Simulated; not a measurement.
**Ca3GeO (Pm-3m): a soft mode frozen in**

Wanted: the energy along a soft mode of Ca3GeO (Pm-3m) and the structure at the end.

Program: an electronic-structure code. Level of theory: DFT PBEsol, scalar-relativistic, plane waves, PAW; PAW set soft_1. Results are calculated unless marked as measured.

### Step 1. The starting structure

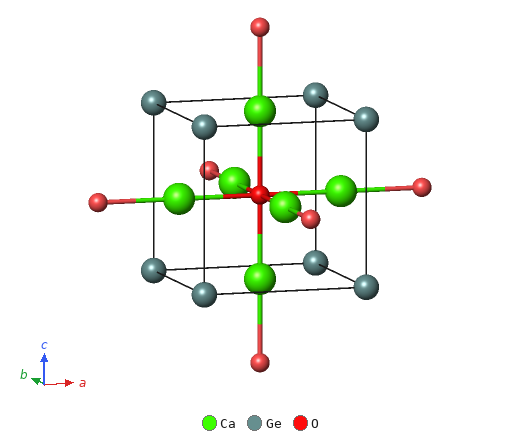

The starting structure, seen slightly off an axis (calcium green, germanium teal, oxygen red). Some periodic images of atoms are drawn too.

### Step 2. The dispersion

The cell comes from relaxations at this level that are not shown. Stability and thermal properties need the whole zone. Linear response on a 4×4×4 q mesh gives force constants as far as a supercell of that size would.

File input.yaml:

```yaml
crystal:
  lattice:
    - [4.6696542731, 0.0, 0.0]
    - [0.0, 4.6696542731, 0.0]
    - [0.0, 0.0, 4.6696542731]
  atoms:
    - { symbol: Ca, position: [0.5, 0.5, 0.0] }
    - { symbol: Ca, position: [0.0, 0.5, 0.5] }
    - { symbol: Ca, position: [0.5, 0.0, 0.5] }
    - { symbol: Ge, position: [0.0, 0.0, 0.0] }
    - { symbol: O, position: [0.5, 0.5, 0.5] }
kpoints:
  mp_grid: { grid: [8, 8, 8] }
hamiltonian:
  xc: pbesol
  pseudopotentials: { kind: paw, paw: { folder: soft_1 }, xc_functional: pbe }
scf:
  occupations: { method: methfessel_paxton, width: 0.2 }
output:
  eigenvalues: true
phonons:
  method: dfpt
  qmesh: [4, 4, 4]
  temperatures: { t_max: 1000, t_step: 50 }
  qpath:
    path:
      - [[0.0, 0.0, 0.0], [0.0, 0.5, 0.0], [0.5, 0.5, 0.0], [0.0, 0.0, 0.0], [0.5, 0.5, 0.5], [0.0, 0.5, 0.0]]
      - [[0.5, 0.5, 0.5], [0.5, 0.5, 0.0]]
    npoints: 10
```

Launch:

```
$ dft run input.yaml --threads 4 --pin off --max-ram 10240MiB --backend cpu --events-out ev --progress --plain --runs-dir out
```

Numbers of over 12 decimals in the logs are rounded to 6 here.

What it wrote:

```text
Engine: dft, x86_64-unknown-linux-gnu
Pseudopotentials: kind: paw
Pseudopotential: Ca, paw, valence charge 10, recommended cutoff 420 eV (normal), soft_1/Ca.paw
Pseudopotential: Ge, paw, valence charge 14, recommended cutoff 420 eV (normal), soft_1/Ge.paw
Pseudopotential: O, paw, valence charge 6, recommended cutoff 420 eV (normal), soft_1/O.paw
Functional definition: PBEsol
  exchange = pbesol_x
  correlation = pbesol_c
Crystal: 5 atoms, lattice volume = 101.825 Å³
Basis set: ecut = 420 eV, 1935 PW (Γ), exchange–correlation on 64×64×64 points (8 copies of the dense FFT grid, shifted against one another)
Bands: 30, of which v1, the nominal top of the filled ones, is band 25 counted from 1 (24 counted from 0)
Symmetry: 48 space group operations
k-points: 35 of 512
Non-local potential: Ca, projectors of the file, l = 0: 3, l = 1: 2, l = 2: 2
Non-local potential: Ge, projectors of the file, l = 0: 2, l = 1: 2, l = 2: 3, l = 3: 1
Non-local potential: O, projectors of the file, l = 0: 2, l = 1: 2, l = 2: 1
PAW form: soft (Blöchl's): semilocal exchange-correlation on the pseudo side does not see the compensation charge
PAW frozen core: Ca, regenerated for the run's functional, and the local potential with it (the file was generated under x = pbe(κ = 0.804, μ = 0.219515), c = pbe(β = 0.066725))
PAW frozen core: Ge, regenerated for the run's functional, and the local potential with it (the file was generated under x = pbe(κ = 0.804, μ = 0.219515), c = pbe(β = 0.066725))
PAW frozen core: O, regenerated for the run's functional, and the local potential with it (the file was generated under x = pbe(κ = 0.804, μ = 0.219515), c = pbe(β = 0.066725))
PAW one-centre angular grid: Ca, 110 points (default); XC on 64 Gauss nodes
PAW one-centre angular grid: Ge, 590 points (default); XC on 64 Gauss nodes
PAW one-centre angular grid: O, 110 points (default); XC on 64 Gauss nodes
Initial density: superposition of atomic densities (chi_scale 0.1, normalization cell, long waves kept (reshape's long-wave potential 0.00 eV rms))
Initial wavefunctions: pseudopotential atomic-orbital guess
Functional: x = pbesol(κ = 0.804, μ = 0.123457), c = pbesol(β = 0.046)
SCF iter   1: F=—  HF=-10203.675412 eV  |F-HF|=—  |Δ(HF+E_count)|=         —  Δρ=1.10e-1  dr2=1.30e1  ethr=3.10e-3  ⟨swp⟩=8.5  Hψ=11267  notcnv=0
automatic band count: the SCF goes on with 35 bands, as 30 were too few: they end inside the smearing window of the response
preconditioner: auto → Resta (q_TF=auto, 2.423 Å⁻¹)  ε∞=2.7  [insulator: Δε(μ)=0.201 eV  Ē_g=18.471 eV  σ=0.200 eV  W_gap=0.63  n_scr=26 (ndim 8)  ℏωp=24.4 eV  f_vac=0.000  D(μ)=0.30/eV (n_scr^D=0)  ε∞_Penn≈2.7]
SCF iter   2: F=—  HF=-10201.218471 eV  |F-HF|=—  |Δ(HF+E_count)|=    2.46e0  S|Δr|=    0.00e0  Δρ=2.03e-2  dr2=6.14e-1  ethr=3.10e-3  ⟨swp⟩=3.0  Hψ=2687  notcnv=0  defer=132
preconditioner: auto → Kerker (q_TF=auto, 2.423 Å⁻¹)  [metal: Δε(μ)=0.075 eV  Ē_g=19.206 eV  σ=0.200 eV  W_gap=0.31  n_scr=26 (ndim 8)  ℏωp=24.4 eV  f_vac=0.000  D(μ)=0.13/eV (n_scr^D=0)]
SCF iter   3: F=—  HF=-10201.190144 eV  |F-HF|=—  |Δ(HF+E_count)|=   2.83e-2  S|Δr|=    0.00e0  Δρ=1.06e-2  dr2=2.03e-1  ethr=1.23e-3  ⟨swp⟩=2.0  Hψ=1884  notcnv=0  defer=140
SCF iter   4: F=—  HF=-10201.179658 eV  |F-HF|=—  |Δ(HF+E_count)|=   1.05e-2  S|Δr|=    0.00e0  Δρ=4.30e-3  dr2=4.48e-2  ethr=4.06e-4  ⟨swp⟩=2.1  Hψ=1840  notcnv=0  defer=140
SCF iter   5: F=—  HF=-10201.161138 eV  |F-HF|=—  |Δ(HF+E_count)|=   1.85e-2  S|Δr|=    0.00e0  Δρ=1.99e-3  dr2=8.44e-3  ethr=8.96e-5  ⟨swp⟩=2.1  Hψ=2292  notcnv=0  defer=135
SCF iter   6: F=—  HF=-10201.159504 eV  |F-HF|=—  |Δ(HF+E_count)|=   1.63e-3  S|Δr|=    0.00e0  Δρ=6.07e-4  dr2=7.27e-4  ethr=1.69e-5  ⟨swp⟩=2.0  Hψ=1859  notcnv=0  defer=135
SCF iter   7: F=—  HF=-10201.159332 eV  |F-HF|=—  |Δ(HF+E_count)|=   1.72e-4  S|Δr|=    0.00e0  Δρ=2.67e-4  dr2=1.16e-4  ethr=1.45e-6  ⟨swp⟩=2.9  Hψ=1929  notcnv=0  defer=135
SCF iter   8: F=—  HF=-10201.159310 eV  |F-HF|=—  |Δ(HF+E_count)|=   2.20e-5  S|Δr|=    0.00e0  Δρ=4.37e-5  dr2=2.58e-6  ethr=2.31e-7  ⟨swp⟩=2.0  Hψ=1350  notcnv=0  defer=135
SCF iter   9: F=—  HF=-10201.159311 eV  |F-HF|=—  |Δ(HF+E_count)|=   1.97e-6  S|Δr|=    0.00e0  Δρ=9.35e-6  dr2=8.13e-8  ethr=5.16e-9  ⟨swp⟩=2.0  Hψ=1862  notcnv=0  defer=135
SCF iter  10: F=—  HF=-10201.159311 eV  |F-HF|=—  |Δ(HF+E_count)|=   6.21e-8  S|Δr|=    0.00e0  Δρ=2.26e-6  dr2=5.56e-9  ethr=1.63e-10  ⟨swp⟩=2.0  Hψ=1860  notcnv=0  defer=135
[...]
SCF 1 converged in 13 iterations: F = -10201.159311 eV  dr2 = 3.53e-12
  greatest PAW one-centre occupation: 0.998 electrons in one spin orbital (limit 2), on the Ge atom at site 3 (counted from 0), in its partial waves of l = 2
Initial density: read from a saved state, or passed on in memory by an earlier SCF of this step, an earlier step, the calling program or the single point that the run made first
[...]
SCF iter   1: F=—  HF=-10201.159311 eV  |F-HF|=—  |Δ(HF+E_count)|=         —  Δρ=4.37e-7  dr2=1.02e-10  ethr=3.32e-7  ⟨swp⟩=3.1  Hψ=7588  notcnv=0
eigensolver tolerance schedule: the retry pair's looser diagonalisation over-reported the residual by 1634701.46 of it (diagonalisation noise at an unbounded share of the residual, at the tolerance the schedule requests for it); recorded, not acted on — ethr = c·dr2/N_el stays at c = 1.0e-1
preconditioner: auto → Kerker (q_TF=auto, 2.423 Å⁻¹)  [metal: Δε(μ)=0.102 eV  Ē_g=18.381 eV  σ=0.200 eV  W_gap=0.41  n_scr=26 (ndim 8)  ℏωp=24.4 eV  f_vac=0.000  D(μ)=0.12/eV (n_scr^D=0)]
SCF iter   2: F=—  HF=-10201.159311 eV  |F-HF|=—  |Δ(HF+E_count)|=   3.17e-8  S|Δr|=    0.00e0  Δρ=2.00e-7  dr2=2.37e-11  ethr=1.00e-12  ⟨swp⟩=4.1  Hψ=2986  notcnv=0
SCF iter   3: F=—  HF=-10201.159311 eV  |F-HF|=—  |Δ(HF+E_count)|=  3.64e-12  S|Δr|=    0.00e0  Δρ=1.31e-7  dr2=1.04e-11  ethr=1.00e-12  ⟨swp⟩=2.0  Hψ=2064  notcnv=0
SCF iter   4: F=-10201.159311 eV  HF=-10201.159311 eV  |F-HF|=0.00e0  |Δ(HF+E_count)|=  3.64e-12  S|Δr|=    0.00e0  Δρ=7.56e-8  dr2=4.01e-12  ethr=1.00e-12  ⟨swp⟩=2.0  Hψ=2059  notcnv=0
SCF 2 converged in 4 iterations: F = -10201.159311 eV  dr2 = 4.01e-12
k-points: 75 of 512 (irreducible under 8 space group operations, time reversal used)
iter 1 solved again at ethr=1.94e-7 eV; its pass at ethr=3.10e-3 eV (dr2=9.71e-5 eV) is discarded
SCF iter   1: F=—  HF=-10201.159199 eV  |F-HF|=—  |Δ(HF+E_count)|=         —  Δρ=6.61e-6  dr2=5.21e-8  ethr=1.94e-7  ⟨swp⟩=3.0  Hψ=13769  notcnv=0  defer=218
[...]
SCF 3 converged in 5 iterations: F = -10201.159198 eV  dr2 = 2.85e-11
NSCF: frozen V_eff on 20 k-points
NSCF: frozen V_eff on 35 k-points
[...]
DFPT response loops at q = (0, 0, 0) (fractional): preconditioner auto → Kerker (q_TF=auto, 2.423 Å⁻¹) (partly filled bands, converged f_vac=0.000); β = 1.00, the filter's whole step (`scf.mixing.beta` (0.50) is not read by the response loops under this deck's `scf.mixing.preconditioner`; to damp them name `kerker` or `kerker_dos`, under which they read `scf.mixing.beta`, and type it under 1.00, their step now; both keys bind the ground state too); Broyden in place of MSR1
NSCF: frozen V_eff on 400 k-points
DFPT response loops at q = (0, 0, 0.25) (fractional): mixed as the last ones told, above
NSCF: frozen V_eff on 250 k-points
DFPT response loops at q = (0, 0, -0.5) (fractional): mixed as the last ones told, above
NSCF: frozen V_eff on 640 k-points
DFPT response loops at q = (0, 0.25, 0.25) (fractional): mixed as the last ones told, above
NSCF: frozen V_eff on 400 k-points
DFPT response loops at q = (0, 0.25, -0.5) (fractional): mixed as the last ones told, above
NSCF: frozen V_eff on 250 k-points
DFPT response loops at q = (0, -0.5, -0.5) (fractional): mixed as the last ones told, above
NSCF: frozen V_eff on 1024 k-points
DFPT response loops at q = (0.25, 0.25, 0.25) (fractional): mixed as the last ones told, above
NSCF: frozen V_eff on 640 k-points
DFPT response loops at q = (0.25, 0.25, -0.5) (fractional): mixed as the last ones told, above
NSCF: frozen V_eff on 400 k-points
DFPT response loops at q = (0.25, -0.5, -0.5) (fractional): mixed as the last ones told, above
NSCF: frozen V_eff on 250 k-points
DFPT response loops at q = (-0.5, -0.5, -0.5) (fractional): mixed as the last ones told, above
SCF converged after 13 iterations
Stability not checked: this state was not tested for a lower state beside it, because cold or Methfessel-Paxton smearing, or corrected tetrahedra, fill the levels in a way that the test cannot read (fill_not_monotonic; see scf.lower_state_search)
Free energy (F): -10201.159311 eV
Harris-Foulkes:  -10201.159311 eV  (|F-HF|=7.28e-12)
Internal energy: -10201.159784 eV  (E = F + TS)
E sigma→0 (E₀):  -10201.159429 eV
Entropy (-TS):   0.000472 eV (0.094 meV/atom)
Fermi energy:    9.374979 eV
Step filling:    the computed levels leave a gap of 0.0000 eV = 0.0 smearing widths at the electron count; against every level under it full and every level over it empty, smearing changes F+E_penalty+E_count by -0.113 meV and its σ→0 estimate by -0.231 meV
--- Per-component energies (eV) ---
  E_band       = -503.144038
  E_kinetic    = 1028.358168
  E_local      = -4528.728210  (includes V_loc(G=0)·N_el)
  E_nonlocal   = 545.251466
  E_hartree    = 1818.990464
  E_xc         = -524.295003
  E_vxc        = -633.611357  (∫ρ·V_xc dr)
  E_paw        = -4660.432163  (= ΣΔE_a)
  E_vpaw       = -552.395833  (= ΣTr[D̂ρ^β])
  E_aug_tail   = 0.000769  (compensation charges beyond the density's cutoff)
  E_ewald      = -3881.614884
  E_core_change = 1.309609  (= ΣΔE_core)
  E_smearing   = 0.000472  (= −TS)
  E_closure    = 0.000000  (closes the sum)
  Σ components = -10201.159311   (vs F -10201.159311, Δ=0.00e0)
--- Band table (eV; the first three rows and the last of 35) ---
  k-point 0: bands = [... 21 lower, 5.0709, 9.3451, 9.3451, 9.4470, 9.4470, 9.4470, 10.0272, 10.0272, ... 6 higher]
  k-point 1: bands = [... 21 lower, 5.0494, 8.3318, 9.1401, 9.1401, 9.4712, 9.9942, 10.0835, 10.4577, ... 6 higher]
  k-point 2: bands = [... 21 lower, 4.9994, 7.2702, 8.7809, 8.7809, 9.8215, 10.2373, 10.4750, 11.1779, ... 6 higher]
  k-point 34: bands = [... 21 lower, 3.6313, 7.8881, 7.8881, 7.8881, 10.5005, 10.5005, 10.5005, 12.1553, ... 6 higher]
--- Phonons (Γ-DFPT): 4 representative perturbations + reference (Σ response iterations 12) ---
  ASR residual: 2.853e-4 → 0.000e0 eV/Å²; symmetrization residual: 6.030e-6 eV/Å²
  ASR residual per site (eV/Å²): 2.85e-4 2.85e-4 2.85e-4 8.39e-6 1.72e-4
  Γ frequencies (cm⁻¹): 0.00 0.00 0.00 109.05 109.05 109.05 133.11 133.11 133.11 262.45 262.45 262.45 342.46 342.46 342.46
--- Phonons (arbitrary-q DFPT): 10 irreducible q on the 4×4×4 mesh ---
  q = [0.0000, 0.0000, 0.0000] (star 1, of the zone-centre solve; hermiticity 1.33e-6, symmetrization 1.98e-12): -0.00 0.00 0.00 109.05 109.05 109.05 133.11 133.11 133.11 262.45 262.45 262.45 342.46 342.46 342.46
  q = [0.0000, 0.0000, 0.2500] (star 6, 9 solved perturbations in 1560 linear systems a pass and spin channel, the states on 200 of 512 k-point pairs; hermiticity 1.03e-6, symmetrization 2.05e-12): 63.67 63.67 96.91 112.66 112.66 134.37 140.53 140.53 166.39 254.69 254.69 273.01 344.42 344.42 403.63
  q = [0.0000, 0.0000, -0.5000] (star 3, 9 solved perturbations in 975 linear systems a pass and spin channel, the states on 125 of 512 k-point pairs; hermiticity 5.71e-7, symmetrization 1.75e-8): 99.06 99.06 99.17 99.17 128.39 134.74 153.15 153.15 188.32 244.91 244.91 276.00 346.18 346.18 422.61
  q = [0.0000, 0.2500, 0.2500] (star 12, 9 solved perturbations in 2460 linear systems a pass and spin channel, the states on 320 of 512 k-point pairs; hermiticity 4.61e-7, symmetrization 1.72e-13): 75.13 84.90 110.90 111.77 118.92 130.46 141.08 142.04 195.99 238.45 244.63 293.14 344.91 359.91 393.50
  q = [0.0000, 0.2500, -0.5000] (star 12, 15 solved perturbations on 200 of 512 k-point pairs; hermiticity 8.55e-7, symmetrization 3.49e-8): 74.60 100.76 112.98 119.61 120.53 127.93 150.18 150.55 221.65 223.82 231.26 306.18 345.33 367.27 397.80
  q = [0.0000, -0.5000, -0.5000] (star 3, 9 solved perturbations in 975 linear systems a pass and spin channel, the states on 125 of 512 k-point pairs; hermiticity 3.37e-7, symmetrization 1.16e-7): -29.41 102.38 118.00 118.00 146.72 146.72 147.87 147.87 204.08 210.51 244.47 336.42 344.56 380.35 380.35
  q = [0.2500, 0.2500, 0.2500] (star 8, 4 solved perturbations in 1376 linear systems a pass and spin channel, the states on 512 of 512 k-point pairs; hermiticity 5.21e-7, symmetrization 3.63e-12): 76.74 76.74 92.62 114.49 114.49 116.99 175.13 175.13 191.80 233.60 233.60 304.48 362.11 362.11 390.42
  q = [0.2500, 0.2500, -0.5000] (star 12, 9 solved perturbations in 2460 linear systems a pass and spin channel, the states on 320 of 512 k-point pairs; hermiticity 5.86e-7, symmetrization 1.52e-7): 67.46 79.69 85.20 111.25 112.96 119.40 170.83 197.77 215.52 219.26 224.65 313.31 364.61 379.93 389.56
  q = [0.2500, -0.5000, -0.5000] (star 6, 9 solved perturbations in 1560 linear systems a pass and spin channel, the states on 200 of 512 k-point pairs; hermiticity 6.85e-7, symmetrization 1.02e-7): -34.74 71.90 71.90 111.10 117.39 117.39 198.44 198.44 204.23 214.56 228.08 332.15 383.57 383.57 383.90
  q = [-0.5000, -0.5000, -0.5000] (star 1, 4 solved perturbations in 350 linear systems a pass and spin channel, the states on 125 of 512 k-point pairs; hermiticity 1.37e-8, symmetrization 2.45e-9): -40.30 -40.30 -40.30 116.48 116.48 116.48 204.49 204.49 216.97 216.97 216.97 369.69 387.52 387.52 387.52
  sum rule: each row above includes the acoustic sum rule's correction from the zone centre's row sums; it moved no ω² by more than (1.71 cm⁻¹)²
  mesh force constants: q→R imaginary residual 5.84e-19; ASR residual 2.853e-4 → 0.000e0 eV/Å²; symmetrization residual 5.329e-15 eV/Å²
  interpolated dispersion: 62 rows × 15 modes
  density of states and harmonic sums: on the 16×16×16 q-mesh, interpolated from the force constants of a 4×4×4 supercell (no non-analytic term)
  largest difference from the sums on the solved wave vectors: F 4.38e-2 eV, S 5.49e-5 and C_V 1.19e-5 eV/K
  zero-point energy: 0.186386 eV/cell   skipped modes (ω ≤ 0): 36, of them read as no rigid motion or as one in doubt: 33 (1.055e-1 modes/cell left out, lowest -40.30 cm⁻¹)   left out of the sums: 7.08e-3 of the cell's modes: C_V's classical limit lies that fraction below 3 k_B per atom; for a crystal, a wire or a layer, F and S can be off by more, and a phonons.interpolated_qmesh denser along its periods is the remedy for the sampling
```

Wall time 13 min (4 threads of Intel Xeon Platinum 8488C (Sapphire Rapids), shared host); peak memory 3.9 GiB; 48 min of CPU time.

In the SCF lines HF is the Harris–Foulkes energy and dr2 the Hartree energy of the density residual, in eV; the loop may stop once dr2 is under the threshold and the program's other checks hold. Hψ counts applications of the Hamiltonian.

Numbers from this step:

```yaml
volume_per_atom: 20.36 Å³
gap_on_the_k_mesh: 0 eV
sum_rule_residual_before_enforcement: 2.85e-4 eV/Å²
lowest_frequency_on_the_path: -40.30 cm⁻¹
point_group: m-3m
highest_frequency_on_the_path_or_at_a_solved_wavevector: 422.8 cm⁻¹
highest_optical_mode_at_the_zone_centre_no_lo_to_term: 342.5 cm⁻¹
lowest_optical_zone_centre_mode: 109.0 cm⁻¹
lowest_mode_on_the_q_mesh_acoustic_modes_at_gamma_apart: -40.3 cm⁻¹
```

Frequencies (cm⁻¹) solved at each irreducible wavevector; negative means imaginary. Frequencies by wavevector, by row:

| q in reciprocal lattice units | star | mode 1 | mode 2 | mode 3 | mode 4 | mode 13 | mode 14 | mode 15 |
| --- | --- | --- | --- | --- | --- | --- | --- | --- |
| 0 0 0 | 1 | 0 | 0 | 0 | 109 | 342.5 | 342.5 | 342.5 |
| 0 0 0.25 | 6 | 63.7 | 63.7 | 96.9 | 112.7 | 344.4 | 344.4 | 403.6 |
| 0 0 -0.5 | 3 | 99.1 | 99.1 | 99.2 | 99.2 | 346.2 | 346.2 | 422.6 |
| 0 0.25 0.25 | 12 | 75.1 | 84.9 | 110.9 | 111.8 | 344.9 | 359.9 | 393.5 |
| 0 0.25 -0.5 | 12 | 74.6 | 100.8 | 113 | 119.6 | 345.3 | 367.3 | 397.8 |
| 0 -0.5 -0.5 | 3 | -29.4 | 102.4 | 118 | 118 | 344.6 | 380.4 | 380.4 |
| 0.25 0.25 0.25 | 8 | 76.7 | 76.7 | 92.6 | 114.5 | 362.1 | 362.1 | 390.4 |
| 0.25 0.25 -0.5 | 12 | 67.5 | 79.7 | 85.2 | 111.2 | 364.6 | 379.9 | 389.6 |
| 0.25 -0.5 -0.5 | 6 | -34.7 | 71.9 | 71.9 | 111.1 | 383.6 | 383.6 | 383.9 |
| -0.5 -0.5 -0.5 | 1 | -40.3 | -40.3 | -40.3 | 116.5 | 387.5 | 387.5 | 387.5 |

Interpolated from a 4×4×4 q mesh. Phonon branches along the path, in cm⁻¹:

| point | branch 1 | branch 2 | branch 3 | branch 4 | branch 12 | branch 13 | branch 14 | branch 15 |
| --- | --- | --- | --- | --- | --- | --- | --- | --- |
| Γ | 0 | 0 | 0 | 109 | 262 | 342 | 342 | 342 |
| X | 99 | 99 | 99 | 99 | 276 | 346 | 346 | 423 |
| M | -29 | 102 | 118 | 118 | 336 | 345 | 380 | 380 |
| Γ | 0 | 0 | 0 | 109 | 262 | 342 | 342 | 342 |
| R | -40 | -40 | -40 | 116 | 370 | 388 | 388 | 388 |
| X | 99 | 99 | 99 | 99 | 276 | 346 | 346 | 423 |
| jump to R | -40 | -40 | -40 | 116 | 370 | 388 | 388 | 388 |
| M | -29 | 102 | 118 | 118 | 336 | 345 | 380 | 380 |

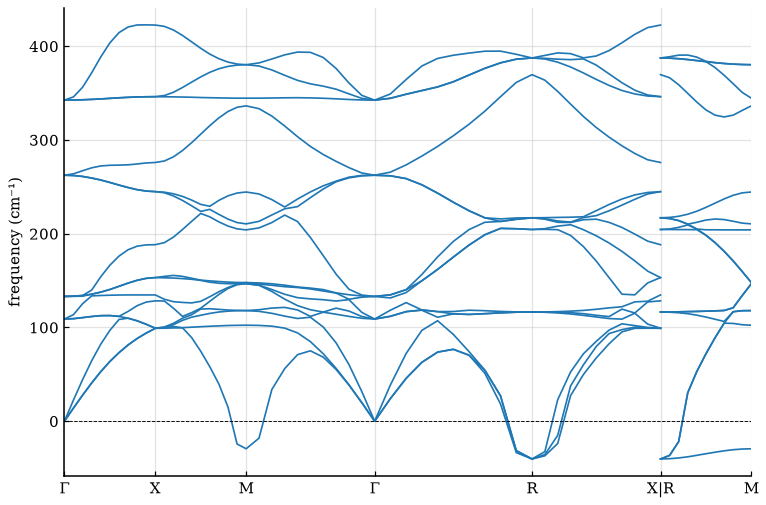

Phonon branches along the path.

Symmetry leaves 10 wavevectors to solve. The lowest mode among them, the acoustic zeros apart, lies at q = (-0.5, -0.5, -0.5) and is imaginary, 40.3i cm⁻¹, so the energy falls along it.

(Continued in part 2 of 2.)

[Logs are printed without paths, hosts, clocks, repeated set-up lines and the standing remarks that a program may print on its own settings, such as how far it seeks lower states.]

[Hosts, paths, dates, database ids (printed as entryN), source tags and the programs' standing remarks are cut or masked in the printed files.]
